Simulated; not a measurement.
# Mo2N: under pressure, part 3 of 3

This session takes Mo2N and sets out to follow cell and modes under pressure.

DFT PBE, scalar-relativistic, plane waves, PAW. The steps go on from the part before.

## (6) Relaxing at 6 GPa

At a set pressure the run lowers the enthalpy E + PV, so the energy alone may rise along the way.

input.yaml reads:

```yaml
crystal:
  lattice:
    - [-2.1233658668, 2.1233658668, 4.0052446545]
    - [2.1233658668, -2.1233658668, 4.0052446545]
    - [2.1233658668, 2.1233658668, -4.0052446545]
  atoms:
    - { symbol: Mo, position: [0.2612230431, 0.2612230431, 0.0] }
    - { symbol: Mo, position: [0.0112230431, 0.5112230431, 0.5] }
    - { symbol: Mo, position: [0.4887769569, 0.9887769569, 0.5] }
    - { symbol: Mo, position: [0.7387769569, 0.7387769569, 0.0] }
    - { symbol: "N", position: [0.0, 0.0, 0.0] }
    - { symbol: "N", position: [0.75, 0.25, 0.5] }
basis:
  ecutwfc: 420
kpoints:
  mp_grid: { grid: [12, 12, 12] }
hamiltonian:
  xc: pbe
scf:
  occupations: { method: fermi_dirac, width: 0.15 }
output:
  forces: true
  stress: true
  eigenvalues: true
relax:
  adjacent_minimum: "off"
  f_tol: 0.001
  max_steps: 60
  cell: { stress_tol: 0.02, p_target: 6.0 }
```

The run is started by

```
> dft run input.yaml --threads 2 --pin off --max-ram 7168MiB --backend cpu --events-out ev --progress --plain --runs-dir out
```

Standard output:

```text
Warning: RAYON_NUM_THREADS=2 ignored (pool sized by the plan → 2); use --threads N
band count auto-derived: 41 (N_el = 66.0; filled up to band 33; 40 by the electrons, moments and atoms)
[... 9 set-up lines as earlier in the session ...]
Crystal: 6 atoms, lattice volume = 72.234 Å³
Basis set: ecut = 420 eV, 1389 PW (Γ), exchange–correlation on 72×72×72 points (8 copies of the dense FFT grid, shifted against one another)
Bands: 41, of which v1, the nominal top of the filled ones, is band 33 counted from 1 (32 counted from 0)
[... 2 set-up lines as earlier in the session ...]
k-points: 163 of 1728
[... 8 set-up lines as earlier in the session ...]
SCF iter   1: F=—  HF=-20593.857870 eV  |F-HF|=—  |Δ(HF+E_count)|=         —  Δρ=4.66e-3  dr2=6.20e-3  ethr=1.77e-3  ⟨swp⟩=5.1  Hψ=24423  notcnv=0
preconditioner: auto → Kerker (q_TF=auto, 2.688 Å⁻¹)  [metal: Δε(μ)=0.008 eV  Ē_g=7.189 eV  σ=0.150 eV  W_gap=0.01  n_scr=22 (ndim 8)  ℏωp=25.5 eV  f_vac=0.000  D(μ)=4.00/eV (n_scr^D=36)]
SCF iter   2: F=—  HF=-20593.860169 eV  |F-HF|=—  |Δ(HF+E_count)|=   2.30e-3  Δρ=2.60e-3  dr2=1.70e-3  ethr=9.40e-6  ⟨swp⟩=2.2  Hψ=11225  notcnv=0
SCF iter   3: F=—  HF=-20593.861249 eV  |F-HF|=—  |Δ(HF+E_count)|=   1.08e-3  Δρ=3.83e-4  dr2=7.02e-5  ethr=2.57e-6  ⟨swp⟩=2.9  Hψ=10822  notcnv=0
SCF iter   4: F=—  HF=-20593.861253 eV  |F-HF|=—  |Δ(HF+E_count)|=   4.29e-6  Δρ=8.09e-5  dr2=3.07e-6  ethr=1.06e-7  ⟨swp⟩=2.1  Hψ=10740  notcnv=0
iter 5 did not close the SCF: its close was put off for the readings that it lacked (scf_convergence_deferred on its scf_iter line)
SCF iter   5: F=-20593.861254 eV  HF=-20593.861254 eV  |F-HF|=1.25e-8  |Δ(HF+E_count)|=   5.87e-7  Δρ=1.21e-5  dr2=5.99e-8  ethr=4.65e-9  ⟨swp⟩=2.7  Hψ=10152  notcnv=0
SCF iter   6: F=-20593.861254 eV  HF=-20593.861254 eV  |F-HF|=3.71e-10  |Δ(HF+E_count)|=   2.36e-8  Δρ=1.87e-6  dr2=1.28e-9  ethr=9.07e-11  ⟨swp⟩=2.0  Hψ=22687  notcnv=0
the search or the solves at the SCF's close seem to have found levels that the self-consistency loop had missed (the run counts 1). By its estimate they hold 2.66e-11 electrons. The energies and the density leave them out; if the run goes on with those levels, later outputs use occupations computed again with them
SCF 1 converged in 6 iterations: F = -20593.861254 eV  dr2 = 1.28e-9
relax step   1: F+E_penalty+E_count = -20593.86125378 eV  Δ(F+E_penalty+E_count) = +0.000e0 eV  max|allowed force component| = 1.884e-4 eV/Å  Δτ_max = 0.0000 Å  P = +1.985 GPa  Ω = 72.234 Å³  (6 SCF iters, dr2 threshold 1.00e-7 eV, accepted)
Crystal: 6 atoms, lattice volume = 70.405 Å³
Basis set: ecut = 420 eV, 1353 PW (Γ), exchange–correlation on 72×72×72 points (8 copies of the dense FFT grid, shifted against one another)
[... 2 set-up lines as earlier in the session ...]
iter 1 solved again at ethr=1.72e-5 eV; its pass at ethr=3.10e-3 eV (dr2=1.14e-2 eV) is discarded
SCF iter   1: F=—  HF=-20593.796363 eV  |F-HF|=—  |Δ(HF+E_count)|=         —  Δρ=4.86e-3  dr2=1.13e-2  ethr=1.72e-5  ⟨swp⟩=1.2  Hψ=32061  notcnv=0
preconditioner: auto → Kerker (q_TF=auto, 2.699 Å⁻¹)  [metal: Δε(μ)=0.008 eV  Ē_g=7.358 eV  σ=0.150 eV  W_gap=0.01  n_scr=22 (ndim 8)  ℏωp=25.8 eV  f_vac=0.000  D(μ)=3.91/eV (n_scr^D=34)]
SCF iter   2: F=—  HF=-20593.794956 eV  |F-HF|=—  |Δ(HF+E_count)|=   1.41e-3  Δρ=2.45e-3  dr2=2.42e-3  ethr=1.71e-5  ⟨swp⟩=2.0  Hψ=7558  notcnv=0
SCF iter   3: F=—  HF=-20593.794797 eV  |F-HF|=—  |Δ(HF+E_count)|=   1.59e-4  Δρ=5.04e-4  dr2=9.63e-5  ethr=3.67e-6  ⟨swp⟩=2.1  Hψ=8407  notcnv=0
SCF iter   4: F=—  HF=-20593.794809 eV  |F-HF|=—  |Δ(HF+E_count)|=   1.24e-5  Δρ=6.05e-5  dr2=2.39e-6  ethr=1.46e-7  ⟨swp⟩=2.7  Hψ=11390  notcnv=0
iter 5 did not close the SCF: its close was put off for the readings that it lacked (scf_convergence_deferred on its scf_iter line)
SCF iter   5: F=-20593.794809 eV  HF=-20593.794809 eV  |F-HF|=7.83e-8  |Δ(HF+E_count)|=   2.90e-7  Δρ=1.12e-5  dr2=1.26e-7  ethr=3.63e-9  ⟨swp⟩=2.1  Hψ=8944  notcnv=0
SCF iter   6: F=-20593.794809 eV  HF=-20593.794809 eV  |F-HF|=4.93e-9  |Δ(HF+E_count)|=   3.51e-8  Δρ=3.02e-6  dr2=9.04e-9  ethr=1.90e-10  ⟨swp⟩=1.6  Hψ=21401  notcnv=0
the search or the solves at the SCF's close seem to have found levels that the self-consistency loop had missed (the run counts 1). By its estimate they hold 1.62e-11 electrons. The energies and the density leave them out; if the run goes on with those levels, later outputs use occupations computed again with them
SCF 2 converged in 6 iterations: F = -20593.794809 eV  dr2 = 9.04e-9
relax step   2: F+E_penalty+E_count = -20593.79480900 eV  Δ(F+E_penalty+E_count) = +6.644e-2 eV  max|allowed force component| = 1.039e-1 eV/Å  Δτ_max = 0.0178 Å  P = +9.886 GPa  Ω = 70.405 Å³  energy of the carried Pulay correction = +3.290e-3 eV  (6 SCF iters, dr2 threshold 6.00e-7 eV, rejected (line search))
Crystal: 6 atoms, lattice volume = 71.343 Å³
Basis set: ecut = 420 eV, 1365 PW (Γ), exchange–correlation on 72×72×72 points (8 copies of the dense FFT grid, shifted against one another)
iter 1 solved again at ethr=4.63e-6 eV; its pass at ethr=3.10e-3 eV (dr2=3.06e-3 eV) is discarded
SCF iter   1: F=—  HF=-20593.841503 eV  |F-HF|=—  |Δ(HF+E_count)|=         —  Δρ=2.66e-3  dr2=3.11e-3  ethr=4.63e-6  ⟨swp⟩=1.5  Hψ=31495  notcnv=0
preconditioner: auto → Kerker (q_TF=auto, 2.693 Å⁻¹)  [metal: Δε(μ)=0.002 eV  Ē_g=7.261 eV  σ=0.150 eV  W_gap=0.00  n_scr=22 (ndim 8)  ℏωp=25.6 eV  f_vac=0.000  D(μ)=3.96/eV (n_scr^D=36)]
SCF iter   2: F=—  HF=-20593.841197 eV  |F-HF|=—  |Δ(HF+E_count)|=   3.06e-4  Δρ=1.39e-3  dr2=7.26e-4  ethr=4.63e-6  ⟨swp⟩=2.0  Hψ=7426  notcnv=0
SCF iter   3: F=—  HF=-20593.841179 eV  |F-HF|=—  |Δ(HF+E_count)|=   1.78e-5  Δρ=2.68e-4  dr2=2.89e-5  ethr=1.10e-6  ⟨swp⟩=2.1  Hψ=8136  notcnv=0
SCF iter   4: F=—  HF=-20593.841182 eV  |F-HF|=—  |Δ(HF+E_count)|=   3.35e-6  Δρ=3.43e-5  dr2=7.35e-7  ethr=4.38e-8  ⟨swp⟩=2.8  Hψ=11507  notcnv=0
SCF iter   5: F=—  HF=-20593.841181 eV  |F-HF|=—  |Δ(HF+E_count)|=   1.33e-6  Δρ=6.07e-6  dr2=4.19e-8  ethr=1.11e-9  ⟨swp⟩=2.0  Hψ=8422  notcnv=0
SCF iter   6: F=—  HF=-20593.841181 eV  |F-HF|=—  |Δ(HF+E_count)|=   1.33e-8  Δρ=1.47e-6  dr2=1.82e-9  ethr=6.36e-11  ⟨swp⟩=2.4  Hψ=10334  notcnv=0
SCF iter   7: F=—  HF=-20593.841181 eV  |F-HF|=—  |Δ(HF+E_count)|=  2.22e-10  Δρ=3.31e-7  dr2=4.68e-11  ethr=2.76e-12  ⟨swp⟩=2.1  Hψ=9735  notcnv=0
SCF iter   8: F=-20593.841181 eV  HF=-20593.841181 eV  |F-HF|=3.64e-12  |Δ(HF+E_count)|=  1.09e-11  Δρ=5.92e-8  dr2=1.45e-12  ethr=1.00e-12  ⟨swp⟩=5.2  Hψ=27154  notcnv=0
the search or the solves at the SCF's close seem to have found levels that the self-consistency loop had missed (the run counts 1). By its estimate they hold 2.59e-11 electrons. The energies and the density leave them out; if the run goes on with those levels, later outputs use occupations computed again with them
SCF 3 converged in 8 iterations: F = -20593.841181 eV  dr2 = 1.45e-12
relax step   3: F+E_penalty+E_count = -20593.84118089 eV  Δ(F+E_penalty+E_count) = +2.007e-2 eV  max|allowed force component| = 2.365e-2 eV/Å  Δτ_max = 0.0068 Å  P = +5.763 GPa  Ω = 71.343 Å³  energy of the carried Pulay correction = +1.593e-3 eV  (8 SCF iters, accepted)
[... 12 lines left out ...]
relax step   4: F+E_penalty+E_count = -20593.83965949 eV  Δ(F+E_penalty+E_count) = +1.521e-3 eV  max|allowed force component| = 1.323e-2 eV/Å  Δτ_max = 0.0030 Å  P = +6.089 GPa  Ω = 71.300 Å³  energy of the carried Pulay correction = +1.677e-3 eV  (6 SCF iters, dr2 threshold 2.51e-7 eV, accepted)
[... 12 lines left out ...]
relax step   5: F+E_penalty+E_count = -20593.83995035 eV  Δ(F+E_penalty+E_count) = -2.909e-4 eV  max|allowed force component| = 4.207e-4 eV/Å  Δτ_max = 0.0014 Å  P = +6.000 GPa  Ω = 71.306 Å³  energy of the carried Pulay correction = +1.662e-3 eV  (6 SCF iters, dr2 threshold 3.99e-8 eV, accepted)
[... 17 lines left out ...]
relax step   6: F+E_penalty+E_count = -20593.83835688 eV  Δ(F+E_penalty+E_count) = +1.593e-3 eV  max|allowed force component| = 4.157e-4 eV/Å  Δτ_max = 0.0000 Å  P = +5.971 GPa  Ω = 71.306 Å³  stress off target by 2.90e-2 GPa  SCF on the basis re-selected at this cell (its energy is not comparable with the rows above)  (9 SCF iters)
[... 14 lines left out ...]
relax step   7: F+E_penalty+E_count = -20593.83811742 eV  Δ(F+E_penalty+E_count) = +2.395e-4 eV  max|allowed force component| = 5.774e-6 eV/Å  Δτ_max = 0.0001 Å  P = +6.000 GPa  Ω = 71.300 Å³  energy of the carried Pulay correction = +1.212e-5 eV  (7 SCF iters, dr2 threshold 2.11e-9 eV, accepted)
iter 1 solved again at ethr=2.60e-8 eV; its pass at ethr=3.10e-3 eV (dr2=1.72e-5 eV) is discarded
SCF iter   1: F=—  HF=-20593.838110 eV  |F-HF|=—  |Δ(HF+E_count)|=         —  Δρ=1.02e-6  dr2=1.78e-10  ethr=2.60e-8  ⟨swp⟩=3.2  Hψ=42954  notcnv=0
eigensolver tolerance schedule: the retry pair's looser diagonalisation over-reported the residual by 96633.18 of it (diagonalisation noise at 4.30 of the residual, at the tolerance the schedule requests for it); recorded, not acted on — ethr = c·dr2/N_el stays at c = 1.0e-1
SCF iter   2: F=—  HF=-20593.838107 eV  |F-HF|=—  |Δ(HF+E_count)|=   3.63e-6  Δρ=3.95e-7  dr2=2.94e-11  ethr=1.00e-12  ⟨swp⟩=3.3  Hψ=16989  notcnv=0
SCF iter   3: F=—  HF=-20593.838107 eV  |F-HF|=—  |Δ(HF+E_count)|=    0.00e0  Δρ=2.67e-7  dr2=1.31e-11  ethr=1.00e-12  ⟨swp⟩=1.0  Hψ=6683  notcnv=0
iter 4 did not close the SCF: its close was put off for the readings that it lacked (scf_convergence_deferred on its scf_iter line)
SCF iter   4: F=-20593.838107 eV  HF=-20593.838107 eV  |F-HF|=3.64e-12  |Δ(HF+E_count)|=  7.28e-12  Δρ=1.52e-8  dr2=1.14e-13  ethr=1.00e-12  ⟨swp⟩=1.0  Hψ=6683  notcnv=0
iter 5 did not close the SCF: its close was put off for the readings that it lacked (scf_convergence_deferred on its scf_iter line)
SCF iter   5: F=-20593.838107 eV  HF=-20593.838107 eV  |F-HF|=3.64e-12  |Δ(HF+E_count)|=    0.00e0  Δρ=8.42e-9  dr2=4.14e-14  ethr=1.00e-12  ⟨swp⟩=1.0  Hψ=6683  notcnv=0
iter 6 did not close the SCF: its close was put off for the readings that it lacked (scf_convergence_deferred on its scf_iter line)
SCF iter   6: F=-20593.838107 eV  HF=-20593.838107 eV  |F-HF|=0.00e0  |Δ(HF+E_count)|=  3.64e-12  Δρ=4.38e-9  dr2=4.05e-15  ethr=1.00e-12  ⟨swp⟩=1.0  Hψ=6683  notcnv=0
iter 7 did not close the SCF: its close was put off for the readings that it lacked (scf_convergence_deferred on its scf_iter line)
SCF iter   7: F=-20593.838107 eV  HF=-20593.838107 eV  |F-HF|=3.64e-12  |Δ(HF+E_count)|=  3.64e-12  Δρ=2.52e-9  dr2=2.33e-15  ethr=1.00e-12  ⟨swp⟩=1.0  Hψ=6683  notcnv=0
SCF iter   8: F=-20593.838107 eV  HF=-20593.838107 eV  |F-HF|=1.09e-11  |Δ(HF+E_count)|=  7.28e-12  Δρ=1.63e-9  dr2=4.46e-16  ethr=1.00e-12  ⟨swp⟩=2.0  Hψ=15260  notcnv=0
SCF 8 converged in 8 iterations: F = -20593.838107 eV  dr2 = 4.46e-16
relax step   8: F+E_penalty+E_count = -20593.83810673 eV  Δ(F+E_penalty+E_count) = +1.069e-5 eV  max|allowed force component| = 5.811e-6 eV/Å  Δτ_max = 0.0000 Å  P = +6.000 GPa  Ω = 71.300 Å³  stress off target by 3.53e-4 GPa  SCF on the basis re-selected at this cell (its energy is not comparable with the rows above)  (8 SCF iters)
basis re-selected at this cell: Δ(F+E_penalty+E_count) = +1.069e-5 eV, ΔP = -0.000 GPa vs the last step (what re-selecting the basis moved, of the pressure what is left beyond the Pulay correction that the steps carried, after the strain that the cell walked since its last selection, with what the two solves' SCF thresholds leave and, on support functions, any second-order correction that the steps lacked; it is no measure of the basis error at this ecutwfc). This SCF's stress stands 3.53e-4 GPa from its target on what of the cell is left free (relax.cell.stress_tol is 2.00e-2 GPa) and its largest allowed force component is 5.81e-6 eV/Å (relax.f_tol is 1.00e-3 eV/Å): within both
SCF converged after 8 iterations
Free energy (F): -20593.838107 eV
Harris-Foulkes:  -20593.838107 eV  (|F-HF|=1.09e-11)
Internal energy: -20593.548399 eV  (E = F + TS)
E sigma→0 (E₀):  -20593.693253 eV
Entropy (-TS):   -0.289708 eV (-48.285 meV/atom)
Fermi energy:    21.218814 eV
--- Per-component energies (eV) ---
  E_band       = -143.062136
  E_kinetic    = 2034.660546
  E_local      = -3367.177638  (includes V_loc(G=0)·N_el)
  E_nonlocal   = 661.405797
  E_hartree    = 1107.075274
  E_xc         = -856.791109
  E_vxc        = -1072.700775  (∫ρ·V_xc dr)
  E_paw        = -13059.402712  (= ΣΔE_a)
  E_vpaw       = -613.401052  (= ΣTr[D̂ρ^β])
  E_aug_tail   = 0.000438  (compensation charges beyond the density's cutoff)
  E_ewald      = -7113.318995
  E_smearing   = -0.289708  (= −TS)
  E_closure    = 0.000000  (closes the sum)
  Σ components = -20593.838107   (vs F -20593.838107, Δ=0.00e0)
--- Forces (eV/Å), atoms counted from 1 ---
  atom   1  Mo    -0.00000000    -0.00000000     0.00000581
  atom   2  Mo    -0.00000000    -0.00000000     0.00000581
  atom   3  Mo     0.00000000    -0.00000000    -0.00000581
  atom   4  Mo     0.00000000     0.00000000    -0.00000581
  atom   5  N      0.00000000     0.00000000    -0.00000000
  atom   6  N     -0.00000000     0.00000000     0.00000000
  max |Σ_I F_I| component: 7.37e-18 eV/Å
--- Stress (GPa, compression-positive) ---
        5.999847       0.000000       0.000000
        0.000000       5.999847      -0.000000
        0.000000      -0.000000       5.999647
  P = ⅓ Tr σ = 5.9998 GPa (59.998 kbar)
--- Band table (eV; the first three rows and the last of 163) ---
  k-point 0: bands = ["-40.5261", "-40.3303", "-40.3184", "-40.2836", "-15.0644", "-14.8106", "-14.8106", "-14.8052", "-14.8052", "-14.5631", "-14.5450", "-14.4154", "-14.4154", "-14.1257", "-13.9351", "-13.9351", "3.6520", "4.2215", "14.2919", "15.2922", "15.2922", "15.6238", "15.7455", "15.9013", "15.9013", "15.9908", "16.6527", "19.0567", "19.0567", "19.7954", "20.2789", "20.2789", "20.6687", "20.6687", "20.8694", "21.5789", "22.9884", "23.6045", "23.8000", "23.8233", "24.1015"]
  k-point 1: bands = ["-40.5193", "-40.3327", "-40.3213", "-40.2850", "-15.0490", "-14.8685", "-14.8543", "-14.7820", "-14.7819", "-14.5587", "-14.5220", "-14.3991", "-14.3834", "-14.1388", "-13.9658", "-13.9369", "3.7476", "4.2994", "14.2171", "14.8675", "15.0392", "15.6480", "15.7327", "15.7615", "15.9038", "16.2890", "16.7778", "18.9837", "19.1310", "19.5566", "19.8540", "20.4420", "20.5046", "20.6686", "21.4882", "21.8260", "23.0405", "23.3566", "23.5491", "23.6540", "24.0057"]
  k-point 2: bands = ["-40.5001", "-40.3394", "-40.3292", "-40.2898", "-15.0025", "-14.9794", "-14.9583", "-14.7199", "-14.7058", "-14.6113", "-14.4683", "-14.3521", "-14.3091", "-14.1765", "-14.0390", "-13.9423", "4.0172", "4.5174", "14.0008", "14.1830", "14.5873", "15.0482", "15.3079", "15.6550", "16.2741", "16.7429", "17.2502", "18.8108", "19.3123", "19.3503", "19.3981", "20.0730", "20.7507", "21.0182", "22.0856", "22.2198", "22.2321", "23.0181", "23.5121", "23.7468", "24.2249"]
  k-point 162: bands = ["-40.4125", "-40.4125", "-40.3178", "-40.3178", "-15.0780", "-15.0780", "-14.6495", "-14.6495", "-14.6012", "-14.6012", "-14.5075", "-14.5075", "-14.2648", "-14.2648", "-14.0127", "-14.0127", "3.9921", "3.9921", "14.6578", "14.6578", "15.4669", "15.4669", "16.2064", "16.2064", "16.2403", "16.2403", "17.1998", "17.1998", "17.5317", "17.5317", "21.1431", "21.1431", "21.3700", "21.3700", "21.8259", "21.8259", "22.9903", "22.9903", "23.7416", "23.7416", "24.3909"]
--- Relaxed structure (6 steps of the walk, 5 accepted, 2 SCFs on fresh bases) ---
  F+E_penalty+E_count = -20593.83810673 eV   max|allowed force component| = 5.811e-6 eV/Å   (the final SCF, on the basis selected at the relaxed cell)
  cell:  # Å, volume = 71.2995 Å³
    - [-2.115799357024702, 2.115799357024702, 3.981782973325946]
    - [2.115799357024702, -2.115799357024702, 3.981782973325946]
    - [2.115799357024702, 2.115799357024702, -3.981782973325946]
  atoms:
    - { symbol: Mo, position: [0.26188767814283476, 0.26188767814283476, -3.306834539774187e-36] }
    - { symbol: Mo, position: [0.011887678142834684, 0.5118876781428346, 0.49999999999999994] }
    - { symbol: Mo, position: [0.48811232185716535, 0.9881123218571652, 0.49999999999999994] }
    - { symbol: Mo, position: [0.7381123218571654, 0.7381123218571654, 9.448098685069106e-36] }
    - { symbol: N, position: [-3.609274891667767e-20, -3.609274891667767e-20, -4.72404934253455e-37] }
    - { symbol: N, position: [0.7499999999999998, 0.25000000000000006, 0.4999999999999999] }
```

Run time: 2.2 min. Hardware: 2 threads of Arm Neoverse V1, shared host; peak memory 0.62 GiB.

Step by step:

| step | energy from step 1 (eV/cell) | largest force component (eV/Å) | pressure (GPa) | volume (Å³) |
| --- | --- | --- | --- | --- |
| 1 | 0.0000 | 0.0002 | 1.98 | 72.23 |
| 2 | 0.0664 | 0.1039 | 9.89 | 70.41 |
| 3 | 0.0201 | 0.0236 | 5.76 | 71.34 |
| 4 | 0.0216 | 0.0132 | 6.09 | 71.30 |
| 5 | 0.0213 | 0.0004 | 6.00 | 71.31 |
| 6 | 0.0229 | 0.0004 | 5.97 | 71.31 |
| 7 | 0.0231 | 0.0000 | 6.00 | 71.30 |
| 8 | 0.0231 | 0.0000 | 6.00 | 71.30 |

Step 1 is the start. Steps 6, 8 each repeat the geometry before them on a plane-wave basis chosen anew, so the energy can jump there without any move. Step 2 was tried and not accepted.

Lengths and angles in the start's conventional setting:

«Before» is this run's own start.

|  | before | after | change |
| --- | --- | --- | --- |
| a (Å) | 4.247 | 4.232 | -0.4 % |
| b (Å) | 4.247 | 4.232 | -0.4 % |
| c (Å) | 8.010 | 7.964 | -0.6 % |
| volume (Å³/atom) | 12.04 | 11.88 | -1.3 % |
| shortest distance (Å) | 2.093 | 2.086 | -0.3 % |
| space group (0.01 Å) | I4_1/amd | I4_1/amd | same |

The run keeps the 16 symmetry operations of the start, so it could not have lowered the symmetry.

## (7) Phonons at Γ at 6 GPa

input.yaml reads:

```yaml
crystal:
  lattice:
    - [-2.115799357, 2.115799357, 3.9817829733]
    - [2.115799357, -2.115799357, 3.9817829733]
    - [2.115799357, 2.115799357, -3.9817829733]
  atoms:
    - { symbol: Mo, position: [0.2618876781, 0.2618876781, 0.0] }
    - { symbol: Mo, position: [0.0118876781, 0.5118876781, 0.5] }
    - { symbol: Mo, position: [0.4881123219, 0.9881123219, 0.5] }
    - { symbol: Mo, position: [0.7381123219, 0.7381123219, 0.0] }
    - { symbol: "N", position: [0.0, 0.0, 0.0] }
    - { symbol: "N", position: [0.75, 0.25, 0.5] }
basis:
  ecutwfc: 420
kpoints:
  mp_grid: { grid: [12, 12, 12] }
hamiltonian:
  xc: pbe
scf:
  occupations: { method: fermi_dirac, width: 0.15 }
output:
  eigenvalues: true
phonons:
  method: dfpt
  eigenvectors: true
```

The run is started by

```
> dft run input.yaml --threads 2 --pin off --max-ram 7168MiB --backend cpu --events-out ev --progress --plain --runs-dir out
```

Standard output (excerpt; [...] marks lines left out):

```text
Warning: RAYON_NUM_THREADS=2 ignored (pool sized by the plan → 2); use --threads N
band count auto-derived: 41 (N_el = 66.0; filled up to band 33; 40 by the electrons, moments and atoms)
zone centre: on kpoints.mp_grid the ground state, and the responses unless they are solved on pairs of k-points, stand on 280 of the mesh's 1728 k-points, reduced under 4 symmetry operations, with k and −k counted as one. Each operation leaves every solved displacement unchanged or reverses it
[...]
  k mesh reduced under 4 symmetry operations, with k and −k counted as one. Each operation leaves every solved displacement unchanged or reverses it
  ASR residual: 1.845e-3 → 0.000e0 eV/Å²; symmetrization residual: 3.402e-6 eV/Å²
  ASR residual per site (eV/Å²): 1.84e-3 1.84e-3 1.84e-3 1.84e-3 1.84e-4 1.84e-4
  Γ frequencies (cm⁻¹): 0.00 0.00 0.00 42.18 121.85 121.85 171.28 171.28 175.18 175.18 215.20 221.25 398.43 398.43 415.85 415.85 589.45 626.28
  non-analytic LO–TO correction: not included (Born effective charges unavailable; polar crystals: no LO–TO splitting at Γ)
```

Run time: 5.8 min. Hardware: 2 threads of Arm Neoverse V1, shared host; peak memory 2.5 GiB.

The optical modes at Γ, the three translations left out (i: imaginary):

```csv
cm⁻¹,modes
42,1
122,2
171,2
175,2
215,1
221,1
398,2
416,2
589,1
626,1
```

## (8) Pressure by pressure

– marks what wasn't computed in this session; modes, where two pressures or more have them, stand by rank, without the LO field. With fixed occupations a gap that closes under pressure can go unseen.

|  | 0 GPa | 2 GPa | 6 GPa |
| --- | --- | --- | --- |
| volume (Å³/atom) | 12.12 | 12.04 | 11.88 |
| gap on the mesh (eV) | 0.00 | 0.00 | 0.00 |
| mode 1 (cm⁻¹) | 43i | 25i | 42 |
| mode 2 (cm⁻¹) | 110 | 114 | 122 |
| mode 4 (cm⁻¹) | 164 | 167 | 171 |
| mode 6 (cm⁻¹) | 172 | 173 | 175 |
| mode 8 (cm⁻¹) | 205 | 208 | 215 |
| mode 9 (cm⁻¹) | 213 | 216 | 221 |
| mode 10 (cm⁻¹) | 374 | 382 | 398 |
| mode 12 (cm⁻¹) | 396 | 403 | 416 |
| mode 14 (cm⁻¹) | 570 | 577 | 589 |
| mode 15 (cm⁻¹) | 606 | 613 | 626 |

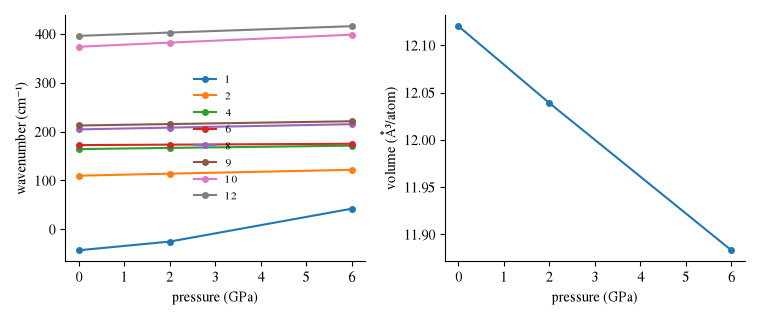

Optical modes at Γ by rank (imaginary ones below zero) and volume.

## (9) Summary of results

This closing draws on all 3 parts.

| quantity | value |
| --- | --- |
| optical modes at Γ at 2 GPa | 25i to 613 cm⁻¹ |
| optical modes at Γ at 6 GPa | 42 to 626 cm⁻¹ |
| volume at 6 GPa | 0.980 of that at rest |
| step 3, run with max_iter 1 (against step 2) | not converged, 1 SCF cycle |

In words: The structure is unstable at the zone centre at 2 GPa: 1 of 15 optical modes is imaginary (lowest 25i cm⁻¹). At 6 GPa the volume is 2.0 % smaller. From 0 to 6 GPa the highest mode moves by +20 cm⁻¹ and the lowest goes from 43i to 42 cm⁻¹. Other phases may be more stable at such pressures. For a metal these values are sensitive to the k mesh.
